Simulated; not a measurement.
System: the Ru⁺ ion, configuration [Kr] 4d7 (open shells shared over both j by 2j + 1). Method: Dirac Kohn-Sham, PBE, spin-unpolarised, spherical densities, finite nucleus; computed with the in-house radial solver.

Wanted: the electron density ρ(r) on a logarithmic scale.

The density falls from 76000 electrons/bohr³ at the inner end (r = 0.0011 bohr) to 0.001 at r = 3.83 bohr, a common measure of the size of an atom or ion. The highest occupied orbital, 4d5/2 (⟨r⟩ = 1.65 bohr, −12.4 eV), is also the most diffuse and sets the fall-off far out: over the last part drawn ln ρ falls by 2.0 per bohr, against 2√(−2ε) = 1.9 for the pure exponential. The steps in the slope mark the shells; the radial density has its minima at 0.047, 0.21 and 0.75 bohr.

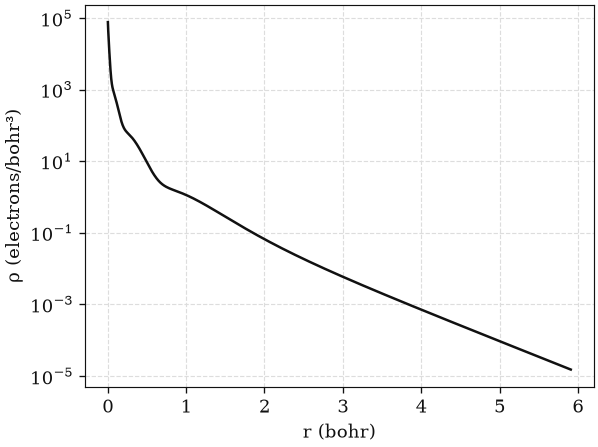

Cost: the run behind this took 0.14 s of wall time on one thread (processor not recorded).
